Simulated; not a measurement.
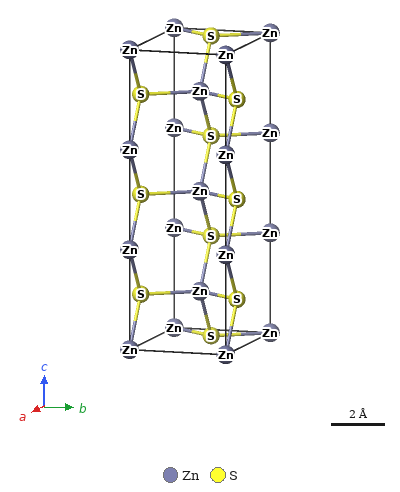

**Figure 1.** The structure as given in the input (ball-and-stick view of the cell of the calculation, seen slightly off an axis).

# ZnS: single-point calculation

The run: single-point calculation of ZnS (F-43m, 12 atoms in the cell). Method and program: DFT, PBE, plane waves, PAW, no spin polarisation.

The structure derives from an entry of the Crystallography Open Database.

Output:
```
Engine: dft, aarch64-unknown-linux-gnu
Pseudopotentials: kind: paw
Pseudopotential: Zn, paw, valence charge 12, recommended cutoff 420 eV (normal), Zn.paw
Pseudopotential: S, paw, valence charge 6, recommended cutoff 420 eV (normal), S.paw
Functional definition: PBE
  parameter kappa = 0.804
  parameter beta = 0.06672455060314922
  exchange = pbe_x(kappa = kappa, mu = beta*pi^2/3)
  correlation = pbe_c(beta = beta)
Crystal: 12 atoms, lattice volume = 241.901 Å³
Basis set: ecut = 420 eV, 4705 PW (Γ), exchange–correlation on 80×54×160 points (8 copies of the dense FFT grid, shifted against one another)
Bands: 66, of which v1, the nominal top of the filled ones, is band 54 counted from 1 (53 counted from 0)
Symmetry: 1 space group operations
k-points: 53 of 105 (time reversal used)
Non-local potential: Zn, projectors of the file, l = 0: 2, l = 1: 2, l = 2: 3, l = 3: 1
Non-local potential: S, projectors of the file, l = 0: 2, l = 1: 2, l = 2: 2
PAW form: soft (Blöchl's): semilocal exchange-correlation on the pseudo side does not see the compensation charge
PAW one-centre angular grid: Zn, 590 points (default); XC on 64 Gauss nodes
PAW one-centre angular grid: S, 110 points (default); XC on 64 Gauss nodes
Initial density: superposition of atomic densities (neutral atoms: chi_scale 0, normalization atom), corrected by the library's trained network
Initial wavefunctions: pseudopotential atomic-orbital guess
Functional: x = pbe(κ = 0.804, μ = 0.2195149727645171), c = pbe(β = 0.06672455060314922)
SCF iter   1: F=—  HF=-25336.403795 eV  |F-HF|=—  |Δ(HF+E_count)|=         —  Δρ=6.65e-4  dr2=1.56e-3  ethr=1.77e-3  ⟨swp⟩=10.6  Hψ=15595  notcnv=0  defer=13
preconditioner: auto → Resta (q_TF=auto, 2.385 Å⁻¹)  ε∞=6.5  [insulator: Δε(μ)=2.009 eV  Ē_g=10.534 eV  σ=0.050 eV  W_gap=1.00  n_scr=62 (ndim 8)  ℏωp=24.8 eV  f_vac=0.031  D(μ)=0.00/eV (n_scr^D=0)  ε∞_Penn≈6.5]
SCF iter   2: F=—  HF=-25336.405444 eV  |F-HF|=—  |Δ(HF+E_count)|=   1.65e-3  Δρ=4.98e-4  dr2=5.48e-4  ethr=1.44e-6  ⟨swp⟩=2.9  Hψ=8325  notcnv=0  defer=29
SCF iter   3: F=—  HF=-25336.405669 eV  |F-HF|=—  |Δ(HF+E_count)|=   2.25e-4  Δρ=3.55e-4  dr2=1.56e-4  ethr=5.07e-7  ⟨swp⟩=2.0  Hψ=6029  notcnv=0  defer=6
automatic band count: iteration 3 solves 64 bands in place of 66: the levels show a gap, and the empty bands left out lie too high to hold charge; the band table lists the bands solved (type scf.n_extra_bands for more)
SCF iter   4: F=—  HF=-25336.405567 eV  |F-HF|=—  |Δ(HF+E_count)|=   1.02e-4  Δρ=7.74e-5  dr2=1.05e-5  ethr=1.44e-7  ⟨swp⟩=2.0  Hψ=5770  notcnv=0  defer=6
SCF iter   5: F=—  HF=-25336.405637 eV  |F-HF|=—  |Δ(HF+E_count)|=   7.04e-5  Δρ=3.20e-5  dr2=2.65e-6  ethr=9.76e-9  ⟨swp⟩=2.1  Hψ=5852  notcnv=0  defer=6
SCF iter   6: F=—  HF=-25336.405641 eV  |F-HF|=—  |Δ(HF+E_count)|=   3.66e-6  Δρ=1.12e-5  dr2=3.16e-7  ethr=2.45e-9  ⟨swp⟩=2.0  Hψ=6088  notcnv=0  defer=6
SCF iter   7: F=-25336.405642 eV  HF=-25336.405642 eV  |F-HF|=8.28e-9  |Δ(HF+E_count)|=   4.81e-7  Δρ=3.41e-6  dr2=2.42e-8  ethr=9.26e-11  ⟨swp⟩=8.9  Hψ=14950  notcnv=0
SCF 1 converged in 7 iterations: F = -25336.405642 eV  dr2 = 2.42e-8
  greatest PAW one-centre occupation: 0.983 electrons in one spin orbital (limit 2), on the Zn atom at site 5 (counted from 0), in its partial waves of l = 2
SCF converged after 7 iterations
Free energy (F): -25336.405642 eV
Harris-Foulkes:  -25336.405642 eV  (|F-HF|=8.28e-9)
Internal energy: -25336.405642 eV  (E = F + TS)
E sigma→0 (E₀):  -25336.405642 eV
Fermi energy:    6.517416 eV
--- Per-component energies (eV) ---
  E_band       = 8.313680
  E_kinetic    = 1426.818614
  E_local      = -12330.092060  (includes V_loc(G=0)·N_el)
  E_nonlocal   = 3857.431055
  E_hartree    = 5152.839679
  E_xc         = -1404.683829
  E_vxc        = -835.010969  (∫ρ·V_xc dr)
  E_paw        = -14572.500818  (= ΣΔE_a)
  E_vpaw       = -2416.512773  (= ΣTr[D̂ρ^β])
  E_aug_tail   = -0.002085  (compensation charges beyond the density's cutoff)
  E_ewald      = -7466.216198
  E_smearing   = -0.000000  (= −TS)
  E_closure    = 0.000000  (closes the sum)
  Σ components = -25336.405642   (vs F -25336.405642, Δ=0.00e0)
--- Forces (eV/Å), atoms counted from 1 ---
  atom   1  Zn    -0.00014160    -0.00000140    -0.00000122
  atom   2  Zn    -0.00014402     0.00000115     0.00000140
  atom   3  Zn    -0.00014473    -0.00000008    -0.00000007
  atom   4  Zn    -0.00014399    -0.00000107    -0.00000127
  atom   5  Zn    -0.00014139     0.00000145     0.00000147
  atom   6  Zn    -0.00014682    -0.00000007     0.00000003
  atom   7  S      0.00014175    -0.00000032    -0.00000013
  atom   8  S      0.00014665    -0.00000049    -0.00000025
  atom   9  S      0.00013976     0.00000040     0.00000055
  atom  10  S      0.00014806     0.00000000     0.00000019
  atom  11  S      0.00014009    -0.00000026    -0.00000017
  atom  12  S      0.00014651     0.00000024     0.00000034
  max |Σ_I F_I| component: 8.80e-7 eV/Å
--- Stress (GPa, compression-positive) ---
        0.015224      -0.000001       0.000000
       -0.000001       0.019942      -0.003148
        0.000000      -0.003148       0.019942
  P = ⅓ Tr σ = 0.0184 GPa (0.184 kbar)
--- Band table (eV; the first three rows and the last of 53) ---
  k-point 0: bands = ["-7.4854", "-7.0102", "-7.0102", "-6.3729", "-6.3729", "-6.2980", "-0.7517", "-0.7437", "-0.7436", "-0.7436", "-0.6926", "-0.6926", "-0.6683", "-0.6682", "-0.6506", "-0.6506", "-0.6335", "-0.6335", "-0.5127", "-0.5127", "-0.4173", "-0.4173", "-0.3235", "-0.3235", "-0.2883", "-0.2883", "-0.2690", "-0.2689", "-0.2546", "-0.2546", "-0.2460", "-0.2460", "-0.1980", "-0.0605", "0.0020", "0.0020", "1.0273", "1.0273", "1.0354", "2.4629", "2.4629", "2.8005", "2.8005", "3.3658", "3.3659", "4.0361", "4.0361", "4.1517", "4.1517", "5.1424", "5.1424", "5.5087", "5.5087", "5.5088", "7.5247", "8.9601", "9.5760", "9.6616", "9.6616", "9.9420", "9.9420", "11.7434", "11.7434", "11.8932"]
  k-point 1: bands = ["-7.4252", "-7.2557", "-6.7430", "-6.5165", "-6.3111", "-6.2978", "-0.7450", "-0.7379", "-0.7344", "-0.7293", "-0.7218", "-0.7079", "-0.6927", "-0.6662", "-0.6301", "-0.6227", "-0.6201", "-0.5670", "-0.5594", "-0.4637", "-0.4295", "-0.4146", "-0.3818", "-0.3629", "-0.2874", "-0.2813", "-0.2756", "-0.2727", "-0.2673", "-0.2607", "-0.2293", "-0.2237", "-0.2071", "-0.1791", "-0.0205", "0.0529", "1.0015", "1.0311", "1.3530", "1.9640", "2.5785", "2.7987", "3.0674", "3.4142", "3.4502", "3.6875", "3.8128", "4.4375", "4.8257", "4.8475", "4.8808", "5.3359", "5.3571", "5.4731", "8.0736", "8.9271", "9.2172", "9.5596", "9.9701", "10.1703", "10.2555", "11.1154", "11.5845", "11.7457"]
  k-point 2: bands = ["-7.3869", "-6.9293", "-6.9293", "-6.3449", "-6.3449", "-6.2990", "-0.7448", "-0.7427", "-0.7427", "-0.7284", "-0.7205", "-0.7057", "-0.6216", "-0.6216", "-0.6124", "-0.6124", "-0.6087", "-0.6087", "-0.5134", "-0.5134", "-0.4373", "-0.4098", "-0.3127", "-0.3127", "-0.2953", "-0.2952", "-0.2884", "-0.2884", "-0.2749", "-0.2661", "-0.2368", "-0.2368", "-0.2126", "0.0015", "0.0345", "0.0345", "1.0263", "1.0523", "1.0523", "2.5680", "2.5680", "2.7191", "2.7191", "2.9170", "3.5037", "3.5867", "3.5867", "4.1142", "4.1142", "4.5847", "4.6385", "4.6385", "5.2255", "5.4489", "8.3198", "9.3155", "10.0120", "10.0120", "10.2492", "10.6679", "10.6679", "10.7224", "10.7224", "11.6817"]
  k-point 52: bands = ["-7.0019", "-6.8818", "-6.6844", "-6.6144", "-6.5882", "-6.5233", "-0.7178", "-0.6994", "-0.6573", "-0.6505", "-0.6451", "-0.6410", "-0.6366", "-0.6357", "-0.6303", "-0.6222", "-0.6070", "-0.5954", "-0.5949", "-0.5805", "-0.5266", "-0.4766", "-0.3492", "-0.2976", "-0.2905", "-0.2867", "-0.2694", "-0.2619", "-0.2446", "-0.2442", "-0.2402", "-0.2375", "-0.2225", "-0.2104", "-0.1769", "-0.0392", "0.5571", "0.8358", "1.6153", "1.9958", "2.2850", "2.8156", "3.3203", "3.5677", "3.8028", "3.9415", "4.0762", "4.2029", "4.2422", "4.3655", "4.4429", "4.4837", "4.9930", "4.9968", "9.4931", "9.6316", "9.7362", "9.7946", "10.3508", "10.4166", "10.6724", "11.3119", "11.4646", "11.8156"]
```

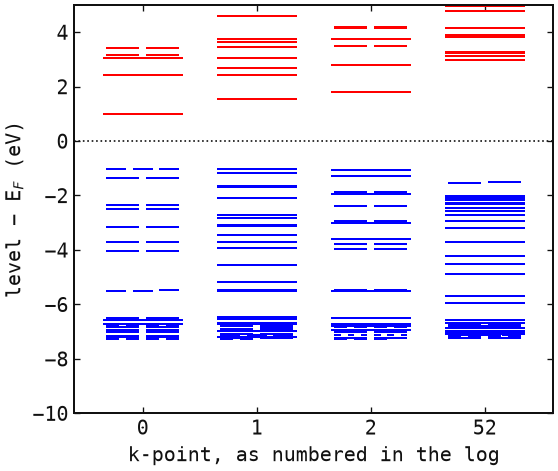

**Figure 2.** Kohn–Sham levels near the Fermi level (dotted) at the few k-points that the log prints; levels within 0.02 eV of each other stand side by side. Among these points the highest filled and lowest empty levels are 2.02 eV apart, which is the gap on the mesh.

This output came from the following input.

Input:
```yaml
crystal:
  lattice:
    - [5.4431279699, 0.0, 0.0]
    - [0.0, 2.7215639849, -2.7215639849]
    - [0.0, 8.1646919548, 8.1646919548]
  atoms:
    - { symbol: Zn, position: [0.5, 0.5, 0.1666666667] }
    - { symbol: Zn, position: [0.0, 0.0, 0.3333333333] }
    - { symbol: Zn, position: [0.5, 0.5, 0.5] }
    - { symbol: Zn, position: [0.0, 0.0, 0.6666666667] }
    - { symbol: Zn, position: [0.5, 0.5, 0.8333333333] }
    - { symbol: Zn, position: [0.0, 0.0, 0.0] }
    - { symbol: S, position: [0.75, 0.0, 0.5] }
    - { symbol: S, position: [0.25, 0.5, 0.6666666667] }
    - { symbol: S, position: [0.75, 0.0, 0.8333333333] }
    - { symbol: S, position: [0.25, 0.5, 1.0] }
    - { symbol: S, position: [0.75, 0.0, 0.1666666667] }
    - { symbol: S, position: [0.25, 0.5, 0.3333333333] }
  symmetry: { detect: false }
basis:
  ecutwfc: 420
kpoints:
  mp_grid: { grid: [5, 7, 3] }
hamiltonian:
  xc: pbe
scf:
  occupations: { method: gaussian, width: 0.05 }
  lower_state_search: light
output:
  forces: true
  eigenvalues: true
  stress: true
```

Run as:
```bash
dft run input.yaml --threads 2 --pin off --max-ram 5120MiB --backend cpu --events-out ev --progress --plain --runs-dir out
```

Key numbers:

- outcome: converged
- space group (tolerance 0.01 Å): F-43m (216)
- electrons treated: 108
- free energy: −25336.4056 eV
- Fermi energy: 6.517 eV
- gap on the k-point mesh: 2.02 eV
- pressure: 0.02 GPa
- largest force (length of the vector): under 0.001 eV/Å
- hardware: 2 threads of Arm Neoverse V2, 24 GiB of memory available, shared host
- wall time: 34 s (CPU time 69 s)
- peak memory: 0.84 GiB

Settings chosen away from the usual ones: scf.lower_state_search set to light; crystal.symmetry set to {"detect": false}.
